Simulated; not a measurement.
**How BaTiO3 absorbs and reflects light**

Wanted: where BaTiO3 starts to absorb, how strongly, and its refractive index.

Method: DFT, PBE, plane-wave PAW, default files, scalar-relativistic, independent-particle optical response without local fields.

### 1. Set-up

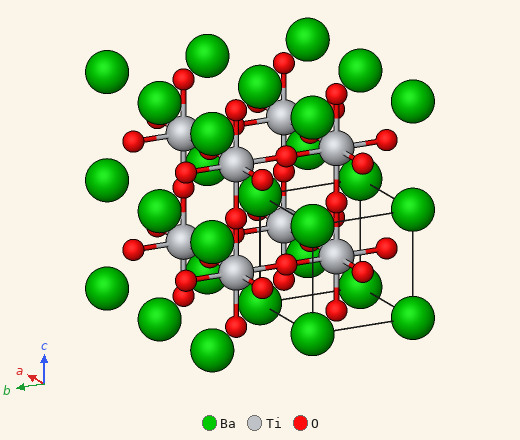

Start, viewed from a free direction; barium green, titanium light grey, oxygen red. 2×2×2 cells are drawn. Some periodic images of atoms are drawn too.

### 2. Ground state and bands

First the ground state: is it a metal or has it a gap?

This step: DFT, PBE, plane-wave PAW, default files, scalar-relativistic, ground state.

File input.yaml:

```yaml
crystal:
  lattice:
    - [3.9998, 0.0, 0.0]
    - [0.0, 3.9998, 0.0]
    - [0.0, 0.0, 4.018]
  atoms:
    - { symbol: Ba, position: [0.0, 0.0, 0.0] }
    - { symbol: Ti, position: [0.5, 0.5, 0.5] }
    - { symbol: O, position: [0.0, 0.5, 0.5] }
    - { symbol: O, position: [0.5, 0.0, 0.5] }
    - { symbol: O, position: [0.5, 0.5, 0.0] }
kpoints:
  mp_grid: { grid: [6, 6, 6] }
  band_path:
    path:
      - [[0.0, 0.0, 0.0], [0.0, 0.5, 0.0], [0.5, 0.5, 0.0], [0.0, 0.0, 0.0], [0.0, 0.0, 0.5], [0.0, 0.5, 0.5], [0.5, 0.5, 0.5], [0.0, 0.0, 0.5]]
      - [[0.0, 0.5, 0.0], [0.0, 0.5, 0.5]]
      - [[0.5, 0.5, 0.0], [0.5, 0.5, 0.5]]
    npoints: 6
scf:
  occupations: { method: fermi_dirac, width: 0.05 }
  n_extra_bands: 9
hamiltonian:
  xc: pbe
  pseudopotentials: { kind: paw }
output:
  forces: true
  stress: true
  populations: true
  write_bands: true
  write_density: true
  write_potential: true
  elf: true
  volumetric_format: npy
```

Launch:

```sh
dft run input.yaml --threads 4 --pin off --max-ram 8192MiB --backend cpu --events-out ev --progress --plain --runs-dir out
```

Numbers of over 12 decimals in the logs are rounded to 6 here.

The log of the run:

```text
scf.n_extra_bands = 9 over 20 filled bands (N_el = 40.0): the run solves 29 bands
Engine: dft, x86_64-unknown-linux-gnu
Pseudopotentials: kind: paw
Pseudopotential: Ba, paw, valence charge 10, recommended cutoff 420 eV (normal), Ba.paw
Pseudopotential: Ti, paw, valence charge 12, recommended cutoff 420 eV (normal), Ti.paw
Pseudopotential: O, paw, valence charge 6, recommended cutoff 420 eV (normal), O.paw
Functional definition: PBE
  parameter kappa = 0.804
  parameter beta = 0.066725
  exchange = pbe_x(kappa = kappa, mu = beta*pi^2/3)
  correlation = pbe_c(beta = beta)
Crystal: 5 atoms, lattice volume = 64.282 Å³
Basis set: ecut = 420 eV, 1237 PW (Γ), exchange–correlation on 54×54×54 points (8 copies of the dense FFT grid, shifted against one another)
Bands: 29, of which v1, the nominal top of the filled ones, is band 20 counted from 1 (19 counted from 0)
Symmetry: 16 space group operations
Space group: P4/mmm (ITA 123), of the structure as read, at distance tolerance 4.0e-5 Å
k-points: 40 of 216
Non-local potential: Ba, projectors of the file, l = 0: 3, l = 1: 2, l = 2: 2, l = 3: 2
Non-local potential: Ti, projectors of the file, l = 0: 3, l = 1: 2, l = 2: 3, l = 3: 1
Non-local potential: O, projectors of the file, l = 0: 2, l = 1: 2, l = 2: 1
PAW form: soft (Blöchl's): semilocal exchange-correlation on the pseudo side does not see the compensation charge
PAW one-centre angular grid: Ba, 194 points (default); XC on 64 Gauss nodes
PAW one-centre angular grid: Ti, 590 points (default); XC on 64 Gauss nodes
PAW one-centre angular grid: O, 110 points (default); XC on 64 Gauss nodes
Initial density: superposition of atomic densities (neutral atoms: chi_scale 0, normalization atom), corrected by the library's trained network
Initial wavefunctions: pseudopotential atomic-orbital guess
Functional: x = pbe(κ = 0.804, μ = 0.219515), c = pbe(β = 0.066725)
SCF iter   1: F=—  HF=-10159.562350 eV  |F-HF|=—  |Δ(HF+E_count)|=         —  Δρ=1.52e-3  dr2=7.33e-4  ethr=1.77e-3  ⟨swp⟩=6.6  Hψ=6001  notcnv=0  defer=16
preconditioner: auto → Resta (q_TF=auto, 2.521 Å⁻¹)  ε∞=4.7  [insulator: Δε(μ)=1.781 eV  Ē_g=13.561 eV  σ=0.050 eV  W_gap=1.00  n_scr=18 (ndim 8)  ℏωp=26.2 eV  f_vac=0.000  D(μ)=0.00/eV (n_scr^D=0)  ε∞_Penn≈4.7]
SCF iter   2: F=—  HF=-10159.562695 eV  |F-HF|=—  |Δ(HF+E_count)|=   3.45e-4  Δρ=7.55e-4  dr2=1.98e-4  ethr=1.83e-6  ⟨swp⟩=2.1  Hψ=2209  notcnv=0  defer=51
SCF iter   3: F=—  HF=-10159.562824 eV  |F-HF|=—  |Δ(HF+E_count)|=   1.30e-4  Δρ=1.81e-4  dr2=2.07e-5  ethr=4.96e-7  ⟨swp⟩=2.8  Hψ=1636  notcnv=0  defer=51
SCF iter   4: F=—  HF=-10159.562079 eV  |F-HF|=—  |Δ(HF+E_count)|=   7.46e-4  Δρ=6.74e-5  dr2=4.14e-6  ethr=5.19e-8  ⟨swp⟩=2.0  Hψ=1785  notcnv=0  defer=51
SCF iter   5: F=—  HF=-10159.562078 eV  |F-HF|=—  |Δ(HF+E_count)|=   6.44e-7  Δρ=2.98e-5  dr2=1.77e-7  ethr=1.03e-8  ⟨swp⟩=2.0  Hψ=1512  notcnv=0  defer=51
SCF iter   6: F=-10159.562078 eV  HF=-10159.562078 eV  |F-HF|=9.09e-12  |Δ(HF+E_count)|=   1.03e-7  Δρ=3.82e-6  dr2=4.99e-9  ethr=2.50e-10  ⟨swp⟩=14.1  Hψ=8745  notcnv=0
SCF 1 converged in 6 iterations: F = -10159.562078 eV  dr2 = 4.99e-9
  greatest PAW one-centre occupation: 0.999 electrons in one spin orbital (limit 2), on the Ti atom at site 1 (counted from 0), in its partial waves of l = 0
NSCF: frozen V_eff on 57 k-points
SCF converged after 6 iterations
Free energy (F): -10159.562078 eV
Harris-Foulkes:  -10159.562078 eV  (|F-HF|=9.09e-12)
Internal energy: -10159.562078 eV  (E = F + TS)
E sigma→0 (E₀):  -10159.562078 eV
Fermi energy:    11.184297 eV
--- Per-component energies (eV) ---
  E_band       = -141.621746
  E_kinetic    = 969.627502
  E_local      = -2096.698317  (includes V_loc(G=0)·N_el)
  E_nonlocal   = 203.392722
  E_hartree    = 818.426914
  E_xc         = -491.448002
  E_vxc        = -546.115585  (∫ρ·V_xc dr)
  E_paw        = -6744.376727  (= ΣΔE_a)
  E_vpaw       = -308.691732  (= ΣTr[D̂ρ^β])
  E_aug_tail   = 0.007416  (compensation charges beyond the density's cutoff)
  E_ewald      = -2818.493587
  E_smearing   = -0.000000  (= −TS)
  E_closure    = 0.000000  (closes the sum)
  Σ components = -10159.562078   (vs F -10159.562078, Δ=0.00e0)
--- Forces (eV/Å), atoms counted from 1 ---
  atom   1  Ba    -0.00000000     0.00000000     0.00000000
  atom   2  Ti     0.00000000    -0.00000000    -0.00000000
  atom   3  O      0.00000000     0.00000000     0.00000000
  atom   4  O      0.00000000    -0.00000000    -0.00000000
  atom   5  O      0.00000000    -0.00000000    -0.00000000
  max |Σ_I F_I| component: 1.03e-28 eV/Å
--- Stress (GPa, compression-positive) ---
        1.959884       0.000000       0.000000
        0.000000       1.959884       0.000000
        0.000000       0.000000       1.111837
  P = ⅓ Tr σ = 1.6772 GPa (16.772 kbar)
--- Band table (eV; the first three rows and the last of 40) ---
  k-point 0: bands = [... 16 lower, 9.1687, 10.1562, 10.1613, 10.1613, 12.0701, 12.0701, 12.0780, 14.2028, ... 5 higher]
  k-point 1: bands = [... 16 lower, 8.9438, 9.5332, 9.9794, 9.9794, 12.1081, 12.5725, 12.5725, 14.2377, ... 5 higher]
  k-point 2: bands = [... 16 lower, 8.5879, 8.6906, 9.7120, 9.7120, 12.1699, 13.3912, 13.3912, 14.2400, ... 5 higher]
  k-point 39: bands = [... 16 lower, 7.9449, 10.2649, 10.2649, 10.2757, 14.4542, 14.4542, 14.4753, 17.0873, ... 5 higher]
--- Löwdin populations: 5 sites ---
  site symbol       q [e]
     0     Ba      8.2274
     1     Ti     10.7796
     2      O      6.8762
     3      O      6.8762
     4      O      6.8838
  spilling = 0.008920 (of n_electrons = 40.000000)
```

Elapsed: 7.5 s, on 4 threads of Intel Xeon Platinum 8488C (Sapphire Rapids), shared host; peak memory 0.55 GiB; 6.8 s of CPU time.

In the SCF lines HF is the Harris–Foulkes energy and dr2 the Hartree energy of the density residual, in eV; the loop may stop once dr2 is under the threshold and the program's other checks hold. Hψ counts applications of the Hamiltonian.

Read-outs, printed or worked out from the files:

* free energy: -10159.5621 eV
* Fermi energy: 11.18 eV
* gap by band count: 1.794 eV
* electrons: 40
* symmetry operations: 16
* pressure: 1.677 GPa
* volume: 64.28 Å³
* gap on the path: 1.794 eV
* least direct gap on the path: 1.909 eV

There is a gap, 1.79 eV on the path, so no carriers' term is needed. The cell is left with a pressure of 1.7 GPa, as it stands unrelaxed at this level.

Electronic bands along the path, in eV, zero at the Fermi level; v1 is the highest filled band, c1 the lowest empty one:

| point | v4 | v3 | v2 | v1 | c1 | c2 | c3 | c4 |
| --- | --- | --- | --- | --- | --- | --- | --- | --- |
| Γ | -2.02 | -1.03 | -1.02 | -1.02 | 0.89 | 0.89 | 0.89 | 3.02 |
| X | -2.74 | -2.74 | -1.59 | -1.59 | 1.01 | 2.61 | 2.62 | 3.03 |
| M | -2.61 | -1.72 | -1.72 | -0.96 | 2.63 | 2.63 | 3.06 | 3.85 |
| Γ | -2.02 | -1.03 | -1.02 | -1.02 | 0.89 | 0.89 | 0.89 | 3.02 |
| Z | -2.69 | -2.69 | -1.59 | -1.59 | 1.02 | 2.58 | 2.58 | 3.06 |
| R | -2.61 | -1.76 | -1.76 | -0.97 | 2.60 | 2.63 | 3.03 | 3.90 |
| A | -3.24 | -0.92 | -0.92 | -0.91 | 3.27 | 3.27 | 3.29 | 5.90 |
| Z | -2.69 | -2.69 | -1.59 | -1.59 | 1.02 | 2.58 | 2.58 | 3.06 |
| jump to X | -2.74 | -2.74 | -1.59 | -1.59 | 1.01 | 2.61 | 2.62 | 3.03 |
| R | -2.61 | -1.76 | -1.76 | -0.97 | 2.60 | 2.63 | 3.03 | 3.90 |
| jump to M | -2.61 | -1.72 | -1.72 | -0.96 | 2.63 | 2.63 | 3.06 | 3.85 |
| A | -3.24 | -0.92 | -0.92 | -0.91 | 3.27 | 3.27 | 3.29 | 5.90 |

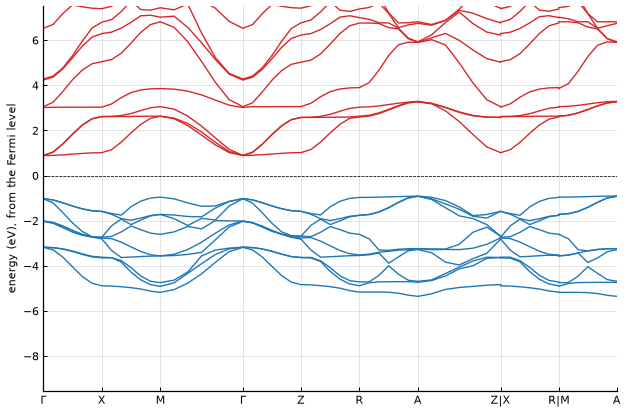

Electronic bands along the path; lines of filled and empty bands in two colours.

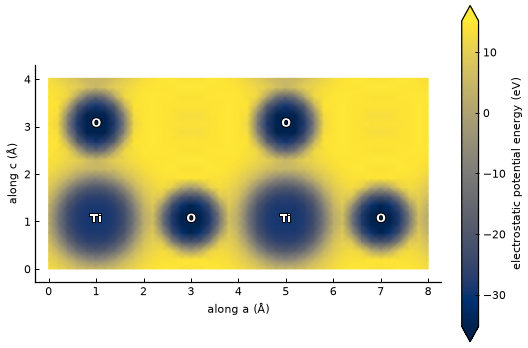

Electrostatic potential energy in the ac plane at fractional y = 0.500, with atoms of Ti and O within 0.2 Å of it. With pseudopotentials it is smooth inside the atoms' cores, unlike the true potential. The map starts off the cell's origin, so that atoms lie inside it.

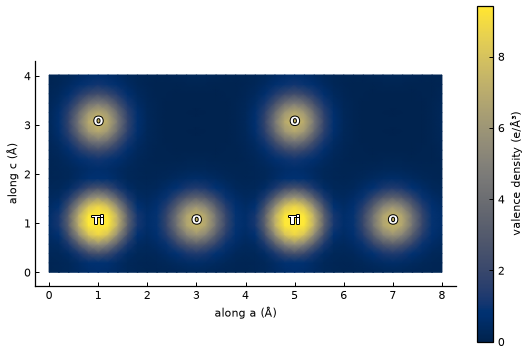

Valence density in the ac plane at fractional y = 0.500, with atoms of Ti and O within 0.2 Å of it. It is the smooth field of the valence electrons, not physical close to the nuclei. The map starts off the cell's origin, so that atoms lie inside it.

### 3. Spectrum

The spectrum is a sum over vertical transitions between filled and empty bands at the fixed density, so many empty bands are needed.

This step: DFT, PBE, plane-wave PAW, default files, scalar-relativistic, independent-particle optical response without local fields.

input.yaml, the sections that differ from step 2:

```yaml
kpoints:
  mp_grid: { grid: [6, 6, 6] }
scf:
  occupations: { method: fixed }
output:
  optics:
    e_range: [0, 20]
    de: 0.05
    sigma: 0.1
    nscf_kmesh: { grid: [6, 6, 6] }
    bands: { spectra_wanted_up_to: 20 }
# crystal, hamiltonian: as in step 2
```

The log of the run:

```text
[...]
Crystal: 5 atoms, lattice volume = 64.282 Å³
Basis set: ecut = 420 eV, 1237 PW (Γ)
Bands: 25, of which v1, the nominal top of the filled ones, is band 20 counted from 1 (19 counted from 0)
Symmetry: 16 space group operations
[...]
k-points: 40 of 216
[...]
SCF iter   1: F=—  HF=-10159.562304 eV  |F-HF|=—  |Δ(HF+E_count)|=         —  Δρ=1.50e-3  dr2=6.88e-4  ethr=1.77e-3  ⟨swp⟩=4.2  Hψ=4210  notcnv=0  defer=78
[...]
SCF iter  10: F=-10159.562691 eV  HF=-10159.562691 eV  |F-HF|=0.00e0  |Δ(HF+E_count)|=  3.27e-11  Δρ=2.95e-8  dr2=6.88e-13  ethr=1.00e-12  ⟨swp⟩=8.7  Hψ=4157  notcnv=0
SCF 1 converged in 10 iterations: F = -10159.562691 eV  dr2 = 6.88e-13
[...]
NSCF: frozen V_eff on 40 k-points
output.optics: what the bands over the 56 summed would add to eps1, eps2 and the energy-loss function is held between a lower and an upper bound (7 Lanczos steps). eps1, eps2 and their loss function (loss_summed_bands) are given on every row as the summed bands alone make them. Along an axis, on a row where the two bounds hold the loss function to about 1 % of the greater of itself and 0.5 % of |1/eps|, its cell (loss_completed) is given, with the completed eps1 and eps2 that it is formed of (a cell that is left empty reads nan in the table and null in the record). The two bounds hold it so along every axis on all 401 rows up to 20.000 eV. [rest of the remark cut]
SCF converged after 10 iterations
Free energy (F): -10159.562691 eV
[...]
Internal energy: -10159.562691 eV  (E = F + TS)
E sigma→0 (E₀):  -10159.562691 eV
Fermi energy:    10.275771 eV
[...]
--- Band table (eV; the first three rows and the last of 40) ---
  k-point 0: bands = [... 16 lower, 9.1687, 10.1562, 10.1613, 10.1613, 12.0698, 12.0698, 12.0777, 14.2037, ... 1 higher]
  k-point 1: bands = [... 16 lower, 8.9438, 9.5333, 9.9793, 9.9793, 12.1077, 12.5722, 12.5722, 14.2387, ... 1 higher]
  k-point 2: bands = [... 16 lower, 8.5879, 8.6906, 9.7119, 9.7119, 12.1695, 13.3908, 13.3908, 14.2410, ... 1 higher]
  k-point 39: bands = [... 16 lower, 7.9449, 10.2649, 10.2649, 10.2758, 14.4538, 14.4538, 14.4749, 17.0873, ... 1 higher]
```

Run time: 18 s. Hardware: 4 threads; peak memory 1.3 GiB.

Read-outs, printed or worked out from the files:

- electronic dielectric constant ε∞, mean over x, y and z (by symmetry where fewer were run): 6.836
- absorption onset, first axis (α over 10⁴ cm⁻¹, or the direct gap if that lies higher): 1.935 eV
- main peak of Im epsilon, first axis: 4.060 eV
- centre of weight of the strongest loss peak in the window: 13.36 eV
- photocurrent from vertical transitions in a film 500 nm thick on a perfect mirror (two passes), AM1.5G, no front reflection, all carriers collected: 15.87 mA/cm²
- least direct gap on the mesh: 1.908 eV
- bands summed: 56
- spectra valid up to: 26.96 eV
- program's estimate of the k-sum error in Im epsilon: 0.12 %
- electrons in the f-sum: 26.49

The Im ε has structure finer than the step of the table below, so its rows give means over 2 eV, whole bins alone (the curve runs from 0 to 20 eV). Peaks (eV: height): E ∥ x or y 4.0: 9.87, 8.8: 5.45, 19.1: 5.05; E ∥ z 4.2: 9.81, 7.0: 4.63, 8.8: 5.33, 19.0: 5.02.

Table of Im ε by photon energy; means over each step:

| photon energy (eV) | E ∥ x or y | E ∥ z |
| --- | --- | --- |
| 2 | 1.24 | 1.25 |
| 4 | 6.63 | 6.57 |
| 6 | 3.28 | 3.29 |
| 8 | 4.38 | 4.30 |
| 10 | 4.21 | 4.21 |
| 12 | 2.29 | 2.31 |
| 14 | 0.733 | 0.737 |
| 16 | 1.27 | 1.23 |
| 18 | 3.74 | 3.81 |

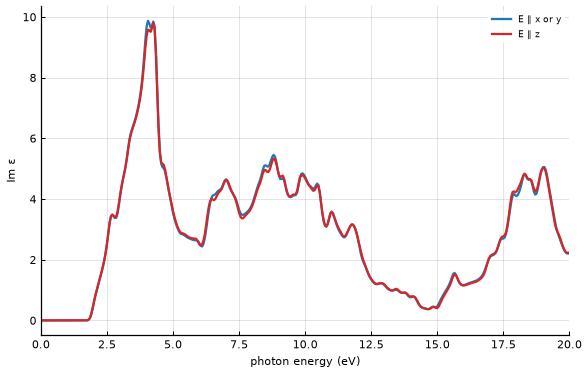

Im ε against photon energy.

Table of Re ε by photon energy:

| photon energy (eV) | E ∥ x or y | E ∥ z |
| --- | --- | --- |
| 0 | 6.84 | 6.82 |
| 1 | 7.16 | 7.14 |
| 2 | 9.14 | 9.12 |
| 3 | 9.57 | 9.47 |
| 4 | 6.22 | 6.20 |
| 5 | 1.47 | 1.52 |
| 6 | 3.48 | 3.50 |
| 7 | 3.17 | 3.19 |
| 8 | 3.40 | 3.38 |
| 9 | 1.23 | 1.43 |
| 10 | 0.727 | 0.746 |
| 11 | 0.00467 | 0.00899 |
| 12 | -1.01 | -0.932 |
| 13 | 0.0229 | 0.0358 |
| 14 | 0.671 | 0.648 |
| 15 | 1.88 | 1.80 |
| 16 | 2.01 | 2.03 |
| 17 | 2.86 | 2.96 |
| 18 | 2.34 | 2.39 |
| 19 | 0.0549 | -0.0802 |
| 20 | -0.968 | -0.981 |

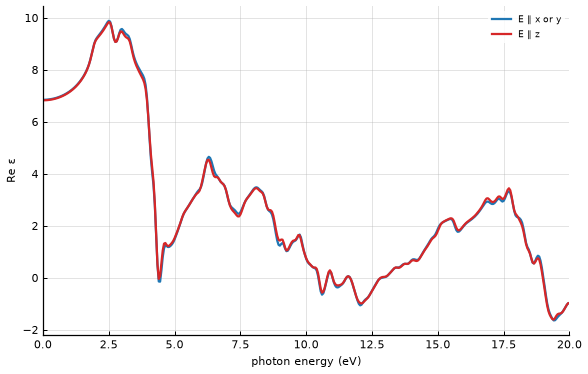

Re ε, plotted against photon energy.

Loss function −Im 1/ε at q → 0 against energy loss; read off at these points:

| energy loss (eV) | E ∥ x or y | E ∥ z |
| --- | --- | --- |
| 1.0 | 0 | 0 |
| 2.0 | 0.00679 | 0.00718 |
| 3.0 | 0.0379 | 0.0389 |
| 4.0 | 0.0731 | 0.0742 |
| 5.0 | 0.241 | 0.236 |
| 6.0 | 0.137 | 0.135 |
| 7.0 | 0.147 | 0.147 |
| 8.0 | 0.146 | 0.147 |
| 9.0 | 0.196 | 0.191 |
| 10.0 | 0.207 | 0.208 |
| 11.0 | 0.279 | 0.280 |
| 12.0 | 0.327 | 0.335 |
| 13.0 | 0.859 | 0.846 |
| 13.2 | 0.962 | 0.950 |
| 14.0 | 0.739 | 0.757 |
| 15.0 | 0.126 | 0.120 |
| 15.8 | 0.269 | 0.261 |
| 16.0 | 0.216 | 0.212 |
| 17.0 | 0.166 | 0.160 |
| 18.0 | 0.184 | 0.178 |
| 19.0 | 0.198 | 0.199 |
| 20.0 | 0.380 | 0.374 |

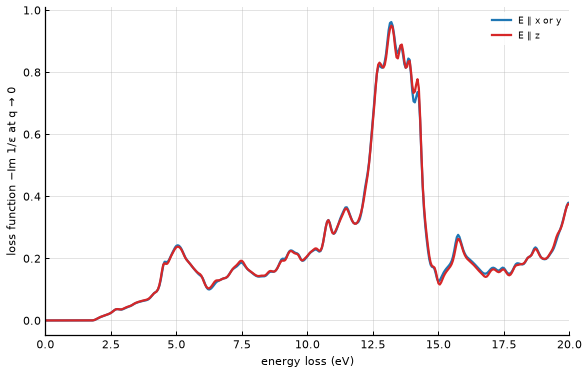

Loss function −Im 1/ε at q → 0 against energy loss.

Refractive index n and extinction k against photon energy:

| photon energy (eV) | n, E ∥ x or y | k, E ∥ x or y | n, E ∥ z | k, E ∥ z |
| --- | --- | --- | --- | --- |
| 0 | 2.62 | 0 | 2.61 | 0 |
| 2 | 3.03 | 0.0942 | 3.02 | 0.0992 |
| 4 | 2.98 | 1.63 | 2.95 | 1.59 |
| 6 | 1.97 | 0.642 | 1.97 | 0.633 |
| 8 | 2.07 | 0.931 | 2.05 | 0.921 |
| 10 | 1.66 | 1.42 | 1.66 | 1.41 |
| 12 | 0.962 | 1.39 | 0.972 | 1.37 |
| 14 | 0.918 | 0.414 | 0.913 | 0.430 |
| 16 | 1.47 | 0.395 | 1.48 | 0.389 |
| 18 | 1.88 | 1.09 | 1.91 | 1.12 |
| 20 | 0.849 | 1.30 | 0.856 | 1.31 |

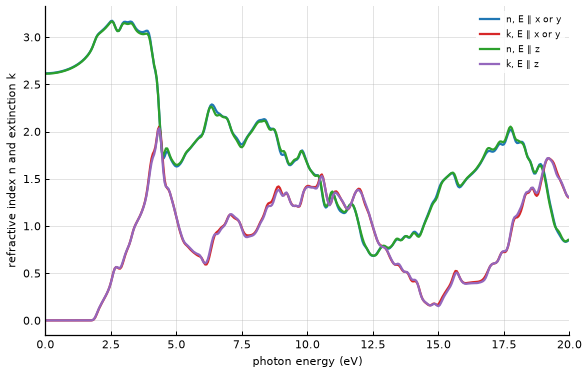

Refractive index n and extinction k against photon energy.

The reflectivity at normal incidence has structure finer than the step of the table below, so its rows give means over 1 eV, whole bins alone (the curve runs from 0 to 20 eV). Peaks (eV: height): E ∥ x or y 4.3: 39.2, 8.9: 27.0, 10.6: 31.6, 12.1: 34.5, 19.4: 39.7; E ∥ z 4.3: 38.8, 7.0: 22.4, 10.6: 31.1, 12.2: 33.7, 19.4: 39.3.

The reflectivity at normal incidence by photon energy; means over each step:

| photon energy (eV) | E ∥ x or y (%) | E ∥ z (%) |
| --- | --- | --- |
| 1 | 20.9 | 20.8 |
| 2 | 25.0 | 24.9 |
| 3 | 28.8 | 28.7 |
| 4 | 34.5 | 34.1 |
| 5 | 20.4 | 20.5 |
| 6 | 16.3 | 16.4 |
| 7 | 21.1 | 21.0 |
| 8 | 20.2 | 19.9 |
| 9 | 24.9 | 24.6 |
| 10 | 25.8 | 25.6 |
| 11 | 26.9 | 26.6 |
| 12 | 29.7 | 29.6 |
| 13 | 16.4 | 16.4 |
| 14 | 5.11 | 5.30 |
| 15 | 3.45 | 3.24 |
| 16 | 6.90 | 6.85 |
| 17 | 11.5 | 11.6 |
| 18 | 20.9 | 21.3 |
| 19 | 31.7 | 32.0 |

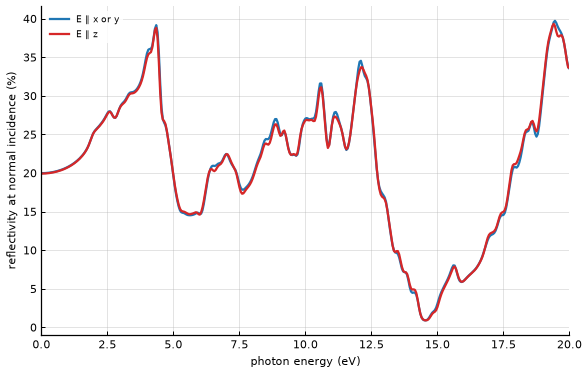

Reflectivity at normal incidence against photon energy.

Optical constants at common wavelengths, from n + ik = √ε:

| wavelength (nm) | n xy | k xy | R (%) xy | 1/α xy | n z | k z | R (%) z | 1/α z |
| --- | --- | --- | --- | --- | --- | --- | --- | --- |
| 1550 | 2.65 | 0.000 | 20.5 | over 1 mm | 2.65 | 0.000 | 20.4 | over 1 mm |
| 1064 | 2.70 | 0.000 | 21.1 | over 1 mm | 2.70 | 0.000 | 21.1 | over 1 mm |
| 800 | 2.79 | 0.000 | 22.3 | over 1 mm | 2.78 | 0.000 | 22.2 | over 1 mm |
| 532 | 3.11 | 0.276 | 26.7 | 153 nm | 3.11 | 0.278 | 26.6 | 152 nm |
| 450 | 3.06 | 0.559 | 27.2 | 64 nm | 3.06 | 0.561 | 27.2 | 64 nm |
| 405 | 3.16 | 0.703 | 29.0 | 46 nm | 3.14 | 0.711 | 28.9 | 45 nm |
| 365 | 3.12 | 0.987 | 30.4 | 29 nm | 3.10 | 0.985 | 30.3 | 29 nm |

Rows near the edge hang on the gap, which this functional as a rule makes too small, and phonon-assisted absorption is left out.

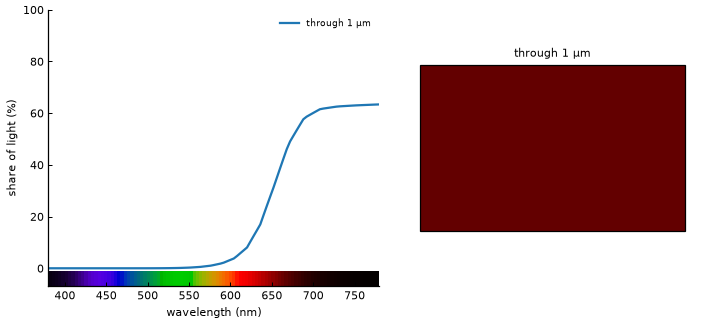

Light through 1 µm across the visible range, with the colour that it makes of daylight (sRGB).

Through 1 µm of it, D65 light comes out red, dark (x = 0.683, y = 0.317; 2 % transmitted). A larger true gap would move the edge to shorter wavelengths and change the colour.

The f-sum over the summed bands holds 26.5 of the cell's 40 electrons outside the frozen cores, 16 of which lie in bands more than 12 eV below the Fermi level, whose transitions come at higher energies. Up to 20 eV the strength has a mean oscillator energy of 8.1 eV, well above the main peak, so higher transitions carry much of it.

(Part 1 of 2 ends here.)

[Logs are printed without paths, hosts, clocks, repeated set-up lines and the standing remarks that a program may print on its own settings, such as how far it seeks lower states.]

[Hosts, paths, dates, database ids (printed as entryN), source tags and the programs' standing remarks are cut or masked in the printed files.]
